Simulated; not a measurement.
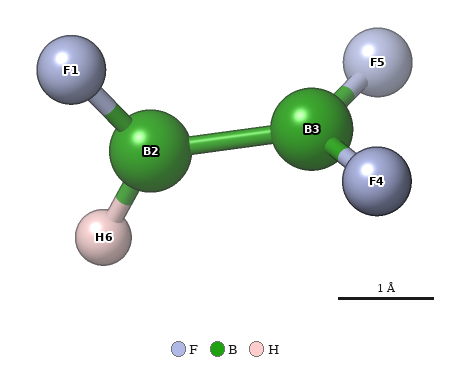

Fig. 1: The starting structure (ball-and-stick view, seen at a tilt; atoms are numbered from 1 in the order of the input). Bond lengths as drawn: B–B 1.72 Å, B–F 1.32 Å and B–H 1.20 Å.

Molecular dynamics, with input and output: B2HF3

- system: B2HF3, SMILES FBB(F)F
- method: RKS BLYP-d3bjatm/6-31G*

The geometry comes from this level: PBE0-D4/def2-TZVP. Figures and captions count atoms from 1; the log counts them from 0 in places.

## Input
```yaml
crystal:
  periodic: [false, false, false]
  atoms:
    - {symbol: F, position_ang: [0.018769, 0.817258, 1.701293]}
    - {symbol: B, position_ang: [-0.331009, -0.076595, 0.792319]}
    - {symbol: B, position_ang: [0.317237, 0.023839, -0.796503]}
    - {symbol: F, position_ang: [1.427807, -0.605268, -1.136890]}
    - {symbol: F, position_ang: [-0.288001, 0.702861, -1.754418]}
    - {symbol: H, position_ang: [-1.102804, -0.926294, 1.147998]}
basis:
  gaussian: {orbitals: "6-31G*"}
hamiltonian: {xc: {name: BLYP}, dispersion: d3bjatm}
md: {timestep: 0.5 fs, n_steps: 20, ensemble: nvt_langevin, temperature: 1000, initial_velocities: maxwell_boltzmann, friction: 0.01, seed: 194}
```

Machine: 2 threads of Arm Neoverse V1, 23 GiB of memory available, shared host.

Command:
```bash
dft run in.yaml --threads 2 --pin off --events-out ev --progress --plain --max-ram 4352MiB
```

## Output
```
Functional definition: BLYP
  name "BLYP"
  cite "Becke, Phys. Rev. A 38, 3098 (1988) doi:10.1103/PhysRevA.38.3098"
  cite "Lee, Yang & Parr, Phys. Rev. B 37, 785 (1988) doi:10.1103/PhysRevB.37.785"
  parameter beta = 0.0042
  parameter a = 0.04918
  parameter b = 0.132
  parameter c = 0.2533
  parameter d = 0.349
  exchange = b88_x(beta = beta)
  correlation = lyp_c(a = a, b = b, c = c, d = d)
706 factors; their error is unknown
mean field evaluation 1: about -9519.1836 eV, gradient 4.2e1 eV
mean field evaluation 2: about -9513.8439 eV, gradient 7.5e1 eV
mean field evaluation 4: about -9521.7134 eV, gradient 2.9e0 eV
mean field evaluation 8: about -9521.7251 eV, gradient 2.4e-2 eV
mean field evaluation 16: about -9521.6694 eV, gradient 7.3e-5 eV
mean field -9521.66936281 eV, -349.9148950640 hartree, gradient 7.3e-5 eV, S^2 0.000000; 0 other end points of the search recorded, 0 dependent functions left out
the calculation of the forces begins
reference -9521.66958351 eV, -349.9149031747 hartree; 19, 19 occupied and 58, 58 virtual orbitals, 706 factors
md step     0: t =     0.00 fs  T =   833.3 K  F+E_penalty+E_count = -9521.81899078 eV  E_kin = 0.646300 eV  (26 SCF iters)
these checks for a lower state are left out or cut short: starts, cluster_reference, orbital_swaps, neighbouring_geometries, increment
706 factors; their error is unknown
mean field -9521.66652791 eV, -349.9147908833 hartree, gradient 1.1e-5 eV, S^2 0.000000; 0 other end points of the search recorded, 0 dependent functions left out
[... from here on the field's lines of each further geometry are left out, up to the last ...]
md step     1: t =     0.50 fs  T =   818.9 K  F+E_penalty+E_count = -9521.81627338 eV  E_kin = 0.635100 eV  (29 SCF iters, 3 dispersion substeps)
md step     2: t =     1.00 fs  T =   822.4 K  F+E_penalty+E_count = -9521.80662120 eV  E_kin = 0.637842 eV  (29 SCF iters, 3 dispersion substeps)
md step     3: t =     1.50 fs  T =   781.9 K  F+E_penalty+E_count = -9521.79008691 eV  E_kin = 0.606379 eV  (29 SCF iters, 3 dispersion substeps)
md step     4: t =     2.00 fs  T =   761.6 K  F+E_penalty+E_count = -9521.76665433 eV  E_kin = 0.590649 eV  (29 SCF iters, 3 dispersion substeps)
md step     5: t =     2.50 fs  T =   741.2 K  F+E_penalty+E_count = -9521.73774278 eV  E_kin = 0.574854 eV  (29 SCF iters, 3 dispersion substeps)
md step     6: t =     3.00 fs  T =   683.2 K  F+E_penalty+E_count = -9521.70480135 eV  E_kin = 0.529887 eV  (29 SCF iters, 3 dispersion substeps)
md step     7: t =     3.50 fs  T =   653.4 K  F+E_penalty+E_count = -9521.66953046 eV  E_kin = 0.506718 eV  (30 SCF iters, 3 dispersion substeps)
md step     8: t =     4.00 fs  T =   627.6 K  F+E_penalty+E_count = -9521.63414331 eV  E_kin = 0.486734 eV  (29 SCF iters, 3 dispersion substeps)
md step     9: t =     4.50 fs  T =   683.5 K  F+E_penalty+E_count = -9521.59946063 eV  E_kin = 0.530127 eV  (29 SCF iters, 3 dispersion substeps)
md step    10: t =     5.00 fs  T =   651.6 K  F+E_penalty+E_count = -9521.56892781 eV  E_kin = 0.505354 eV  (30 SCF iters, 3 dispersion substeps)
md step    11: t =     5.50 fs  T =   567.8 K  F+E_penalty+E_count = -9521.54490658 eV  E_kin = 0.440381 eV  (30 SCF iters, 3 dispersion substeps)
md step    12: t =     6.00 fs  T =   577.3 K  F+E_penalty+E_count = -9521.52457929 eV  E_kin = 0.447754 eV  (30 SCF iters, 3 dispersion substeps)
md step    13: t =     6.50 fs  T =   607.6 K  F+E_penalty+E_count = -9521.50520168 eV  E_kin = 0.471198 eV  (30 SCF iters, 3 dispersion substeps)
md step    14: t =     7.00 fs  T =   549.8 K  F+E_penalty+E_count = -9521.48851013 eV  E_kin = 0.426410 eV  (30 SCF iters, 3 dispersion substeps)
md step    15: t =     7.50 fs  T =   509.8 K  F+E_penalty+E_count = -9521.47633949 eV  E_kin = 0.395386 eV  (30 SCF iters, 3 dispersion substeps)
md step    16: t =     8.00 fs  T =   504.1 K  F+E_penalty+E_count = -9521.46741832 eV  E_kin = 0.390970 eV  (30 SCF iters, 3 dispersion substeps)
md step    17: t =     8.50 fs  T =   465.7 K  F+E_penalty+E_count = -9521.45912058 eV  E_kin = 0.361212 eV  (26 SCF iters, 3 dispersion substeps)
md step    18: t =     9.00 fs  T =   460.8 K  F+E_penalty+E_count = -9521.45169486 eV  E_kin = 0.357373 eV  (30 SCF iters, 3 dispersion substeps)
md step    19: t =     9.50 fs  T =   413.6 K  F+E_penalty+E_count = -9521.44690277 eV  E_kin = 0.320808 eV  (30 SCF iters, 3 dispersion substeps)
the calculation of the forces begins
reference -9521.29461079 eV, -349.9011231812 hartree; 19, 19 occupied and 58, 58 virtual orbitals, 706 factors
706 factors; their error is unknown
mean field evaluation 192: about -9521.2944 eV, gradient 3.2e-5 eV
mean field -9521.29439411 eV, -349.9011152182 hartree, gradient 1.2e-5 eV, S^2 0.000000; 1 other end points of the search recorded, 0 dependent functions left out
the calculation of the forces begins
reference -9521.29461079 eV, -349.9011231812 hartree; 19, 19 occupied and 58, 58 virtual orbitals, 706 factors
md step    20: t =    10.00 fs  T =   419.6 K  F+E_penalty+E_count = -9521.44593751 eV  E_kin = 0.325415 eV  (26 SCF iters, 3 dispersion substeps)
```

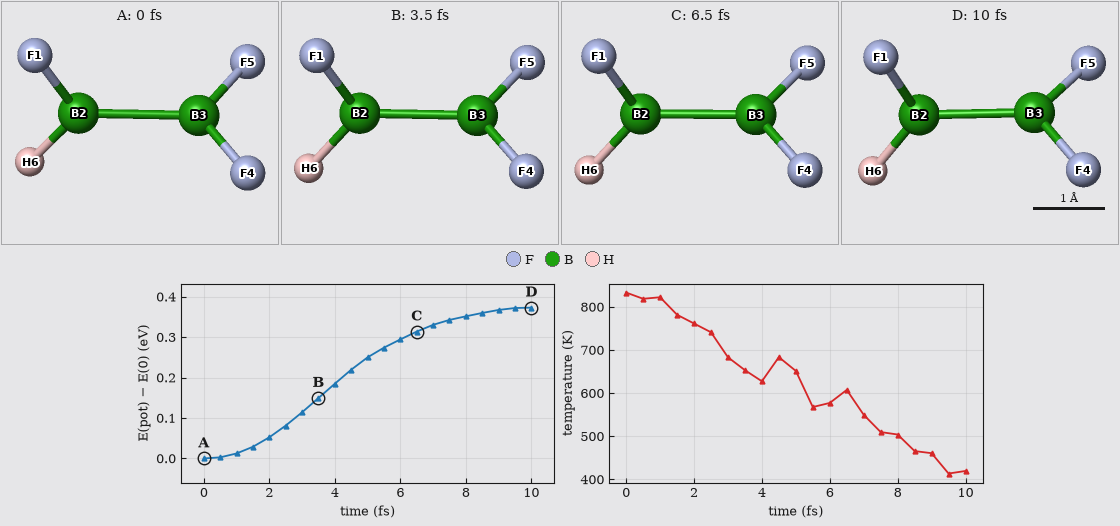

Fig. 2: Frames of the molecular dynamics (ball-and-stick, seen at a tilt) above the curves, on which the letters mark them. The trajectory kept here has 21 frames over 10 fs. The temperature starts at 833 K, ranges from 414 to 833 K and averages 521 K over the second half. The potential energy ends 0.373 eV above its first value. After an unweighted best fit of the last frame on the first, the root-mean-square displacement is 0.10 Å.

```
Total energy: -9521.44615419 eV, -349.9066922986 hartree
Atom 0 at     0.097673     0.790085     1.657438 Å, force    -1.542710    -1.647032    -1.118707 eV/Å
Atom 1 at    -0.453970    -0.137917     0.714695 Å, force     2.308310     1.743617     2.231306 eV/Å
Atom 2 at     0.303365     0.071407    -0.733928 Å, force    -0.535407    -0.415114    -1.518193 eV/Å
Atom 3 at     1.432102    -0.533218    -1.069194 Å, force     0.960404    -0.375130     0.396440 eV/Å
Atom 4 at    -0.256322     0.698342    -1.760889 Å, force    -0.511080     0.794668    -0.430431 eV/Å
Atom 5 at    -1.063455    -1.078158     1.075804 Å, force    -0.679516    -0.101010     0.439586 eV/Å
Dipole moment:    -0.162952    -0.085831     0.071562 e Å
```

## Trajectory as extended XYZ (Å, eV, eV/Å), 15 of the 21 frames kept, from step=0 to step=20
```
6
Properties=species:S:1:pos:R:3:forces:R:3 step=0 time_fs=0.0 energy=-9521.81899 temperature=833.3
F     0.0188    0.8173    1.7013    0.1955   0.5526   0.6199
B    -0.3310   -0.0766    0.7923   -0.0901  -0.4013  -0.5944
B     0.3172    0.0238   -0.7965   -0.3244  -0.0735   0.7467
F     1.4278   -0.6053   -1.1369    0.7745  -0.4385  -0.2001
F    -0.2880    0.7029   -1.7544   -0.4378   0.4855  -0.6364
H    -1.1028   -0.9263    1.1480   -0.1177  -0.1248   0.0643
6
Properties=species:S:1:pos:R:3:forces:R:3 step=1 time_fs=0.5 energy=-9521.81627 temperature=818.9
F     0.0232    0.8160    1.7000    0.0445   0.3258   0.4319
B    -0.3395   -0.0788    0.7865    0.0200  -0.3545  -0.3012
B     0.3200    0.0241   -0.7928   -0.5967   0.0534   0.6733
F     1.4254   -0.6004   -1.1347    1.0191  -0.5699  -0.2272
F    -0.2862    0.7011   -1.7532   -0.4415   0.5026  -0.6239
H    -1.1035   -0.9455    1.1412   -0.0454   0.0426   0.0471
6
Properties=species:S:1:pos:R:3:forces:R:3 step=3 time_fs=1.5 energy=-9521.79009 temperature=781.9
F     0.0326    0.8133    1.6970   -0.2454  -0.1060   0.0393
B    -0.3554   -0.0843    0.7735    0.2034  -0.2768   0.3869
B     0.3253    0.0251   -0.7843   -1.0733   0.2627   0.4475
F     1.4220   -0.5913   -1.1300    1.4416  -0.7886  -0.2589
F    -0.2827    0.6979   -1.7504   -0.4375   0.5287  -0.5774
H    -1.1053   -0.9819    1.1358    0.1111   0.3800  -0.0374
6
Properties=species:S:1:pos:R:3:forces:R:3 step=4 time_fs=2.0 energy=-9521.76665 temperature=761.6
F     0.0372    0.8125    1.6956   -0.3861  -0.3184  -0.1732
B    -0.3635   -0.0869    0.7661    0.2923  -0.2227   0.7664
B     0.3277    0.0253   -0.7803   -1.3045   0.3735   0.3129
F     1.4206   -0.5871   -1.1275    1.6452  -0.8933  -0.2745
F    -0.2807    0.6968   -1.7495   -0.4262   0.5309  -0.5391
H    -1.1079   -0.9966    1.1354    0.1794   0.5300  -0.0925
6
Properties=species:S:1:pos:R:3:forces:R:3 step=6 time_fs=3.0 energy=-9521.70480 temperature=683.2
F     0.0456    0.8107    1.6930   -0.6481  -0.7003  -0.5638
B    -0.3790   -0.0929    0.7519    0.4252  -0.1508   1.5158
B     0.3309    0.0262   -0.7714   -1.6242   0.5373  -0.0289
F     1.4196   -0.5786   -1.1219    1.9221  -1.0292  -0.2691
F    -0.2769    0.6962   -1.7475   -0.3935   0.5193  -0.4400
H    -1.1145   -1.0254    1.1367    0.3185   0.8239  -0.2140
6
Properties=species:S:1:pos:R:3:forces:R:3 step=7 time_fs=3.5 energy=-9521.66953 temperature=653.4
F     0.0493    0.8096    1.6916   -0.7573  -0.8468  -0.7210
B    -0.3861   -0.0955    0.7451    0.4790  -0.1329   1.8582
B     0.3317    0.0278   -0.7671   -1.7210   0.5777  -0.1998
F     1.4195   -0.5743   -1.1186    2.0107  -1.0672  -0.2548
F    -0.2753    0.6964   -1.7465   -0.3833   0.5225  -0.4054
H    -1.1163   -1.0383    1.1391    0.3719   0.9468  -0.2772
6
Properties=species:S:1:pos:R:3:forces:R:3 step=9 time_fs=4.5 energy=-9521.59946 temperature=683.5
F     0.0563    0.8069    1.6872   -0.9426  -1.0746  -0.9694
B    -0.3994   -0.1009    0.7316    0.6216  -0.0498   2.4357
B     0.3331    0.0319   -0.7592   -1.8656   0.6244  -0.5095
F     1.4199   -0.5653   -1.1113    2.1676  -1.1281  -0.2276
F    -0.2719    0.6968   -1.7448   -0.3772   0.5473  -0.3686
H    -1.1162   -1.0567    1.1410    0.3964   1.0808  -0.3605
6
Properties=species:S:1:pos:R:3:forces:R:3 step=10 time_fs=5.0 energy=-9521.56893 temperature=651.6
F     0.0595    0.8054    1.6841   -1.0236  -1.1731  -1.0666
B    -0.4057   -0.1044    0.7251    0.6975   0.0313   2.6707
B     0.3330    0.0342   -0.7552   -1.8821   0.6219  -0.6859
F     1.4206   -0.5607   -1.1073    2.2028  -1.1336  -0.2011
F    -0.2701    0.6969   -1.7447   -0.3742   0.5569  -0.3427
H    -1.1166   -1.0622    1.1394    0.3796   1.0965  -0.3744
6
Properties=species:S:1:pos:R:3:forces:R:3 step=11 time_fs=5.5 energy=-9521.54491 temperature=567.8
F     0.0625    0.8040    1.6809   -1.0974  -1.2586  -1.1424
B    -0.4119   -0.1080    0.7196    0.8081   0.1537   2.8375
B     0.3324    0.0368   -0.7515   -1.8650   0.5975  -0.8469
F     1.4212   -0.5565   -1.1033    2.2088  -1.1234  -0.1668
F    -0.2681    0.6970   -1.7450   -0.3768   0.5724  -0.3254
H    -1.1146   -1.0651    1.1357    0.3223   1.0585  -0.3559
6
Properties=species:S:1:pos:R:3:forces:R:3 step=13 time_fs=6.5 energy=-9521.50520 temperature=607.6
F     0.0699    0.8017    1.6749   -1.2421  -1.4185  -1.2623
B    -0.4237   -0.1156    0.7105    1.1084   0.4763   3.0398
B     0.3289    0.0441   -0.7455   -1.6808   0.4394  -1.1043
F     1.4225   -0.5499   -1.0951    2.0917  -1.0338  -0.0631
F    -0.2643    0.6964   -1.7466   -0.4139   0.6433  -0.3549
H    -1.1036   -1.0694    1.1249    0.1367   0.8933  -0.2552
6
Properties=species:S:1:pos:R:3:forces:R:3 step=14 time_fs=7.0 energy=-9521.48851 temperature=549.8
F     0.0740    0.8004    1.6722   -1.3103  -1.4851  -1.2961
B    -0.4295   -0.1192    0.7075    1.2861   0.6523   3.0588
B     0.3264    0.0486   -0.7432   -1.5417   0.3209  -1.1994
F     1.4234   -0.5468   -1.0911    1.9802  -0.9607   0.0030
F    -0.2624    0.6960   -1.7481   -0.4402   0.6877  -0.3856
H    -1.0965   -1.0718    1.1181    0.0258   0.7849  -0.1807
6
Properties=species:S:1:pos:R:3:forces:R:3 step=16 time_fs=8.0 energy=-9521.46742 temperature=504.1
F     0.0820    0.7968    1.6677   -1.4216  -1.5853  -1.3051
B    -0.4395   -0.1263    0.7056    1.6578   1.0371   2.9133
B     0.3201    0.0574   -0.7398   -1.2447   0.0866  -1.3530
F     1.4257   -0.5414   -1.0836    1.6927  -0.7841   0.1346
F    -0.2600    0.6963   -1.7529   -0.4652   0.7372  -0.4058
H    -1.0830   -1.0753    1.1016   -0.2191   0.5085   0.0161
6
Properties=species:S:1:pos:R:3:forces:R:3 step=17 time_fs=8.5 energy=-9521.45912 temperature=465.7
F     0.0861    0.7951    1.6655   -1.4643  -1.6142  -1.2803
B    -0.4439   -0.1296    0.7067    1.8494   1.2336   2.7774
B     0.3161    0.0615   -0.7380   -1.0888  -0.0300  -1.4206
F     1.4266   -0.5389   -1.0800    1.5292  -0.6891   0.2030
F    -0.2591    0.6968   -1.7553   -0.4742   0.7525  -0.4043
H    -1.0751   -1.0767    1.0952   -0.3513   0.3471   0.1248
6
Properties=species:S:1:pos:R:3:forces:R:3 step=19 time_fs=9.5 energy=-9521.44690 temperature=413.6
F     0.0941    0.7919    1.6601   -1.5287  -1.6458  -1.1857
B    -0.4515   -0.1353    0.7114    2.1865   1.5907   2.4297
B     0.3077    0.0682   -0.7349   -0.7351  -0.2800  -1.4999
F     1.4298   -0.5353   -1.0725    1.1598  -0.4829   0.3336
F    -0.2573    0.6978   -1.7589   -0.4955   0.7811  -0.4200
H    -1.0648   -1.0786    1.0820   -0.5870   0.0369   0.3423
6
Properties=species:S:1:pos:R:3:forces:R:3 step=20 time_fs=10.0 energy=-9521.44594 temperature=419.6
F     0.0977    0.7901    1.6574   -1.5427  -1.6470  -1.1187
B    -0.4540   -0.1379    0.7147    2.3083   1.7436   2.2313
B     0.3034    0.0714   -0.7339   -0.5354  -0.4151  -1.5182
F     1.4321   -0.5332   -1.0692    0.9604  -0.3751   0.3964
F    -0.2563    0.6983   -1.7609   -0.5111   0.7947  -0.4304
H    -1.0635   -1.0782    1.0758   -0.6795  -0.1010   0.4396
```

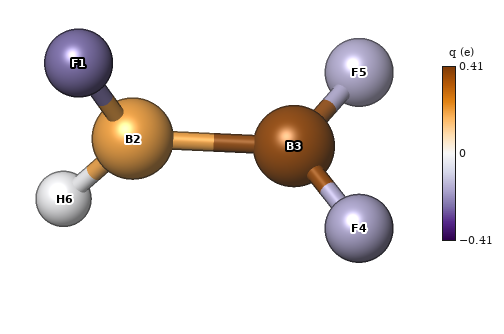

Fig. 3: Mulliken charges, as the colour of each atom (ball-and-stick view, seen at a tilt; atoms are numbered from 1 in the order of the input). By element: F −0.24 to −0.16, B +0.20 to +0.39 and H −0.01 e.

## Results in brief

```tsv
quantity	value
outcome	finished
mean temperature over the second half	521 K
trajectory	20 steps, 10 fs
ensemble	nvt_langevin
temperature in the input	1000 K
time step	0.5 fs
potential energy (last step)	−9521.4462 eV
mean-field energy (last step)	−9521.2946 eV
dispersion energy (last step)	−0.1515 eV
SCF solution under orbital rotations (last step)	stable
largest force (length of the vector) (last step)	3.653 eV/Å
dipole moment (last step)	0.95 D
wall time	19 s (CPU time 35 s)
peak memory	0.33 GiB
```

## Notes

So short a trajectory is not equilibrated. The logged temperature at the start can lie below the typed one, since it is counted over all degrees of freedom. The temperature stays far from the 1000 K of the thermostat over the second half: the run isn't equilibrated.
